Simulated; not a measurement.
## MgTe: optical spectrum from first principles

Wanted: where MgTe starts to absorb, how strongly, and its refractive index.

Main program and level: unnamed code; DFT, PBE, plane-wave PAW, default files, scalar-relativistic, independent-particle optical response without local fields.

## 1. The starting structure

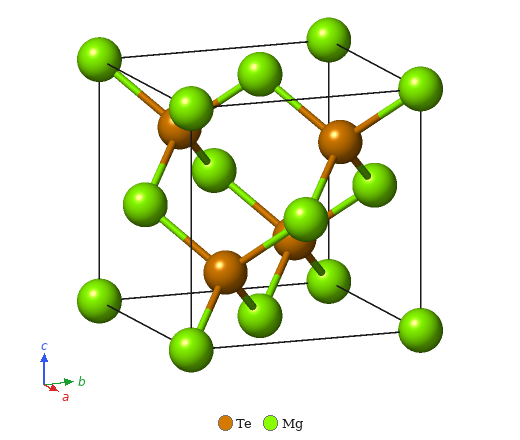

The starting structure, seen slightly off an axis (tellurium orange, magnesium green). This picture shows the conventional cell, with its axes. Bonds to atoms that aren't drawn are left out. Some periodic images of atoms are drawn too.

Coordinates:

```cif
data_structure
_symmetry_space_group_name_H-M 'P 1'
_symmetry_Int_Tables_number 1
_cell_length_a 4.5707
_cell_length_b 4.5707
_cell_length_c 4.5707
_cell_angle_alpha 60.000
_cell_angle_beta 60.000
_cell_angle_gamma 60.000
_cell_volume 67.52
loop_
_atom_site_label
_atom_site_type_symbol
_atom_site_fract_x
_atom_site_fract_y
_atom_site_fract_z
_atom_site_occupancy
Te1 Te 0.25000 0.25000 0.25000 1
Mg2 Mg 0.00000 0.00000 0.00000 1
```

## 2. Ground state and bands

First the ground state: is it a metal or has it a gap?

This step: DFT, PBE, plane-wave PAW, default files, scalar-relativistic, ground state.

input.yaml reads:

```yaml
crystal:
  lattice:
    - [0.0, 3.2319988239, 3.2319988239]
    - [3.2319988239, 0.0, 3.2319988239]
    - [3.2319988239, 3.2319988239, 0.0]
  atoms:
    - { symbol: Te, position: [0.25, 0.25, 0.25] }
    - { symbol: Mg, position: [0.0, 0.0, 0.0] }
kpoints:
  mp_grid: { grid: [6, 6, 6] }
  band_path:
    path:
      - [[0.0, 0.0, 0.0], [0.5, 0.0, 0.5], [0.5, 0.25, 0.75], [0.375, 0.375, 0.75], [0.0, 0.0, 0.0], [0.5, 0.5, 0.5], [0.625, 0.25, 0.625], [0.5, 0.25, 0.75], [0.5, 0.5, 0.5], [0.375, 0.375, 0.75]]
      - [[0.625, 0.25, 0.625], [0.5, 0.0, 0.5]]
    npoints: 6
scf:
  occupations: { method: fermi_dirac, width: 0.05 }
  n_extra_bands: 6
hamiltonian:
  xc: pbe
  pseudopotentials: { kind: paw }
output:
  forces: true
  stress: true
  populations: true
  write_bands: true
  write_density: true
  write_potential: true
  elf: true
  volumetric_format: npy
```

Command:

```bash
$ dft run input.yaml --threads 4 --pin off --max-ram 8192MiB --backend cpu --events-out ev --progress --plain --runs-dir out
```

Numbers of over 12 decimals in the logs are rounded to 6 here.

Output:

```text
scf.n_extra_bands = 6 over 13 filled bands (N_el = 26.0): the run solves 19 bands
Engine: dft, aarch64-unknown-linux-gnu
Pseudopotentials: kind: paw
Pseudopotential: Te, paw, valence charge 16, recommended cutoff 420 eV (normal), Te.paw
Pseudopotential: Mg, paw, valence charge 10, recommended cutoff 420 eV (normal), Mg.paw
Functional definition: PBE
  parameter kappa = 0.804
  parameter beta = 0.066725
  exchange = pbe_x(kappa = kappa, mu = beta*pi^2/3)
  correlation = pbe_c(beta = beta)
Crystal: 2 atoms, lattice volume = 67.522 Å³
Basis set: ecut = 420 eV, 1363 PW (Γ), exchange–correlation on 64×64×64 points (8 copies of the dense FFT grid, shifted against one another)
Bands: 19, of which v1, the nominal top of the filled ones, is band 13 counted from 1 (12 counted from 0)
Symmetry: 24 space group operations
Space group: F-43m (ITA 216), of the structure as read, at distance tolerance 4.1e-5 Å
k-points: 16 of 216 (time reversal used)
Non-local potential: Te, projectors of the file, l = 0: 2, l = 1: 2, l = 2: 2, l = 3: 2
Non-local potential: Mg, projectors of the file, l = 0: 3, l = 1: 2, l = 2: 1
PAW form: soft (Blöchl's): semilocal exchange-correlation on the pseudo side does not see the compensation charge
PAW one-centre angular grid: Te, 590 points (default); XC on 64 Gauss nodes
PAW one-centre angular grid: Mg, 110 points (default); XC on 64 Gauss nodes
Initial density: superposition of atomic densities (neutral atoms: chi_scale 0, normalization atom), corrected by the library's trained network
Initial wavefunctions: pseudopotential atomic-orbital guess
Functional: x = pbe(κ = 0.804, μ = 0.219515), c = pbe(β = 0.066725)
SCF iter   1: F=—  HF=-8905.520224 eV  |F-HF|=—  |Δ(HF+E_count)|=         —  Δρ=8.46e-4  dr2=8.67e-4  ethr=1.77e-3  ⟨swp⟩=6.1  Hψ=1653  notcnv=0  defer=1
preconditioner: auto → none  [insulator: Δε(μ)=2.409 eV  Ē_g=10.321 eV  σ=0.050 eV  W_gap=1.00  n_scr=14 (ndim 8)  ℏωp=12.8 eV  f_vac=0.114  D(μ)=0.00/eV (n_scr^D=0)  ε∞_Penn≈2.5]
SCF iter   2: F=—  HF=-8905.518850 eV  |F-HF|=—  |Δ(HF+E_count)|=   1.37e-3  Δρ=3.41e-4  dr2=8.12e-5  ethr=3.33e-6  ⟨swp⟩=2.6  Hψ=637  notcnv=0  defer=1
SCF iter   3: F=—  HF=-8905.518839 eV  |F-HF|=—  |Δ(HF+E_count)|=   1.09e-5  Δρ=9.96e-5  dr2=5.11e-6  ethr=3.12e-7  ⟨swp⟩=2.0  Hψ=473  notcnv=0  defer=2
SCF iter   4: F=—  HF=-8905.518841 eV  |F-HF|=—  |Δ(HF+E_count)|=   2.30e-6  Δρ=4.39e-5  dr2=9.02e-7  ethr=1.97e-8  ⟨swp⟩=2.0  Hψ=425  notcnv=0  defer=1
iter 5 did not close the SCF: its close was put off for the readings that it lacked (scf_convergence_deferred on its scf_iter line)
SCF iter   5: F=-8905.518843 eV  HF=-8905.518843 eV  |F-HF|=3.98e-8  |Δ(HF+E_count)|=   1.46e-6  Δρ=8.65e-6  dr2=4.55e-8  ethr=3.47e-9  ⟨swp⟩=2.0  Hψ=345  notcnv=0  defer=1
SCF iter   6: F=-8905.518843 eV  HF=-8905.518843 eV  |F-HF|=1.15e-9  |Δ(HF+E_count)|=   6.59e-8  Δρ=9.26e-7  dr2=5.33e-10  ethr=1.75e-10  ⟨swp⟩=10.3  Hψ=2077  notcnv=0
SCF 1 converged in 6 iterations: F = -8905.518843 eV  dr2 = 5.33e-10
  greatest PAW one-centre occupation: 1.000 electrons in one spin orbital (limit 2), on the Mg atom at site 1 (counted from 0), in its partial waves of l = 0
NSCF: frozen V_eff on 62 k-points
SCF converged after 6 iterations
Free energy (F): -8905.518843 eV
Harris-Foulkes:  -8905.518843 eV  (|F-HF|=1.15e-9)
Internal energy: -8905.518843 eV  (E = F + TS)
E sigma→0 (E₀):  -8905.518843 eV
Fermi energy:    5.551359 eV
--- Per-component energies (eV) ---
  E_band       = -668.110621
  E_kinetic    = 256.347547
  E_local      = -3310.793565  (includes V_loc(G=0)·N_el)
  E_nonlocal   = -214.110659
  E_hartree    = 1575.900370
  E_xc         = -153.228657
  E_vxc        = -141.496384  (∫ρ·V_xc dr)
  E_paw        = -4955.789442  (= ΣΔE_a)
  E_vpaw       = -409.858467  (= ΣTr[D̂ρ^β])
  E_aug_tail   = -0.000212  (compensation charges beyond the density's cutoff)
  E_ewald      = -2103.844226
  E_smearing   = -0.000000  (= −TS)
  E_closure    = 0.000000  (closes the sum)
  Σ components = -8905.518843   (vs F -8905.518843, Δ=0.00e0)
--- Forces (eV/Å), atoms counted from 1 ---
  atom   1  Te     0.00000000    -0.00000000     0.00000000
  atom   2  Mg     0.00000000    -0.00000000    -0.00000000
  max |Σ_I F_I| component: 1.31e-16 eV/Å
--- Stress (GPa, compression-positive) ---
        0.743676       0.000000       0.000000
       -0.000000       0.743676       0.000000
       -0.000000       0.000000       0.743676
  P = ⅓ Tr σ = 0.7437 GPa (7.437 kbar)
--- Band table (eV; the first three rows and the last of 16) ---
  k-point 0: bands = [... 9 lower, -5.8806, 4.3008, 4.3008, 4.3008, 6.7210, 9.7730, 9.7730, 9.7730, ... 2 higher]
  k-point 1: bands = [... 9 lower, -5.7515, 3.1209, 4.1832, 4.1832, 7.6006, 9.8112, 10.0296, 10.0296, ... 2 higher]
  k-point 2: bands = [... 9 lower, -5.4607, 1.6823, 3.9772, 3.9772, 7.6665, 10.0084, 10.0084, 11.1815, ... 2 higher]
  k-point 15: bands = [... 9 lower, -5.0892, 1.4987, 2.6355, 2.9244, 8.2230, 9.0366, 11.4066, 11.8056, ... 2 higher]
--- Löwdin populations: 2 sites ---
  site symbol       q [e]
     0     Te     17.1702
     1     Mg      8.6859
  spilling = 0.005536 (of n_electrons = 26.000000)
```

Elapsed: 1.4 s, on 4 threads of Arm Neoverse V2, shared host; peak memory 0.34 GiB; 4.8 s of CPU time.

This step gave:

- free energy: -8905.5188 eV
- Fermi energy: 5.551 eV
- gap by band count: 2.420 eV
- electrons: 26
- symmetry operations: 24
- pressure: 0.7437 GPa
- gap on the k-mesh: 2.420 eV
- volume: 67.52 Å³
- gap on the path: 2.420 eV
- least direct gap on the path: 2.420 eV

There is a gap, 2.42 eV on the path, so no carriers' term is needed. The cell is left with a pressure of 0.7 GPa, as it stands unrelaxed at this level.

Electronic bands along the path, in eV, zero at the Fermi level; v1 is the highest filled band, c1 the lowest empty one:

```
    point      v4     v3     v2     v1    c1    c2    c3    c4
        Γ  -11.43  -1.25  -1.25  -1.25  1.17  4.22  4.22  4.22
        X  -10.64  -4.28  -2.42  -2.42  1.60  2.29  8.36  8.36
        W  -10.64  -3.93  -3.11  -2.69  3.33  4.38  4.94  5.16
        K  -10.66  -4.04  -3.18  -2.20  2.21  3.97  6.66  6.69
        Γ  -11.43  -1.25  -1.25  -1.25  1.17  4.22  4.22  4.22
        L  -10.85  -4.45  -1.67  -1.67  1.97  4.28  4.28  6.10
        U  -10.66  -4.04  -3.18  -2.20  2.21  3.97  6.66  6.69
        W  -10.64  -3.93  -3.11  -2.69  3.33  4.38  4.94  5.16
        L  -10.85  -4.45  -1.67  -1.67  1.97  4.28  4.28  6.10
        K  -10.66  -4.04  -3.18  -2.20  2.21  3.97  6.66  6.69
jump to U  -10.66  -4.04  -3.18  -2.20  2.21  3.97  6.66  6.69
        X  -10.64  -4.28  -2.42  -2.42  1.60  2.29  8.36  8.36
```

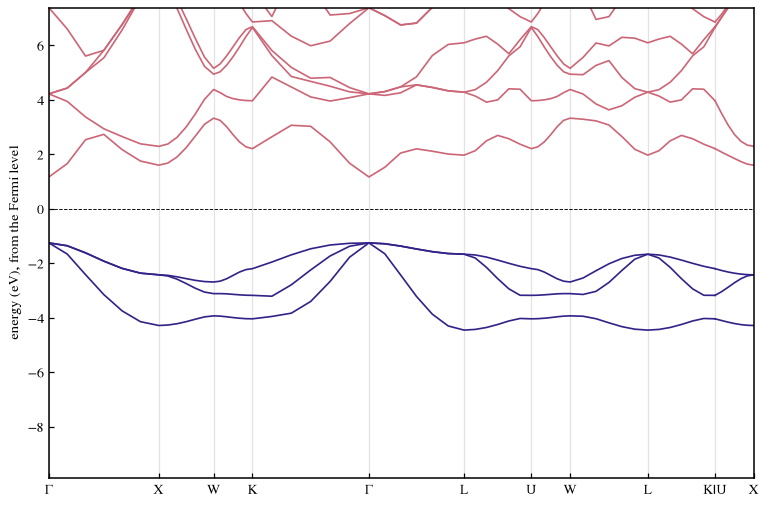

Electronic bands along the path; lines of filled and empty bands in two colours.

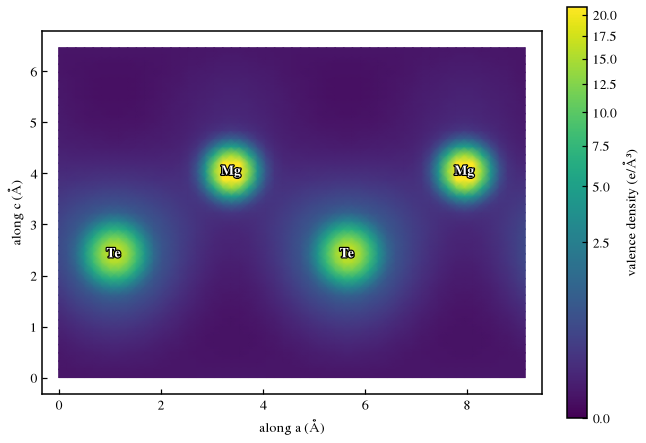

Valence density in the ac plane of a cell with a along [110], b along [-110] and c along [001] of the cube at fractional y = 0.000, with atoms of Te and Mg within 0.2 Å of it. It is the smooth field of the valence electrons, not physical close to the nuclei. The map starts off the cell's origin, so that atoms lie inside it. The colour scale is stretched toward low values.

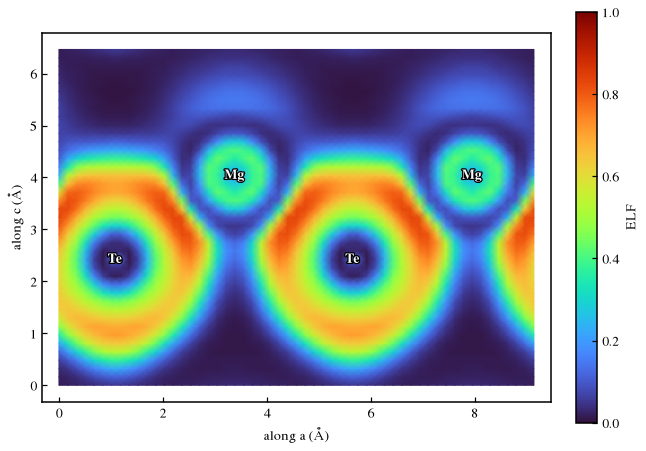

ELF in the ac plane of a cell with a along [110], b along [-110] and c along [001] of the cube at fractional y = 0.000, with atoms of Te and Mg within 0.2 Å of it. It is the smooth field of the valence electrons, not physical close to the nuclei. The map starts off the cell's origin, so that atoms lie inside it.

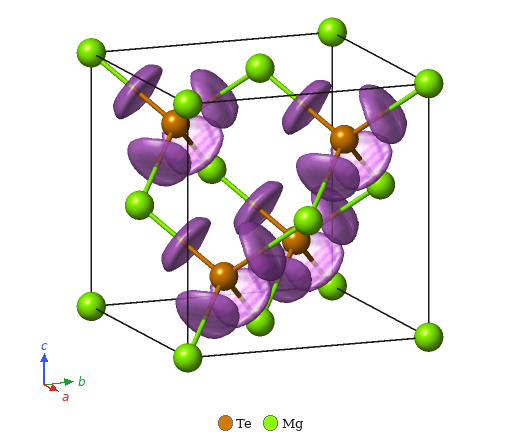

Surface of ELF = 0.75. Bonds to atoms that aren't drawn are left out.

[end of part 1 of 2]

[Logs are printed without paths, hosts, clocks, repeated set-up lines and the standing remarks that a program may print on its own settings, such as how far it seeks lower states.]

[Hosts, paths, dates, database ids (printed as entryN), source tags and the programs' standing remarks are cut or masked in the printed files.]
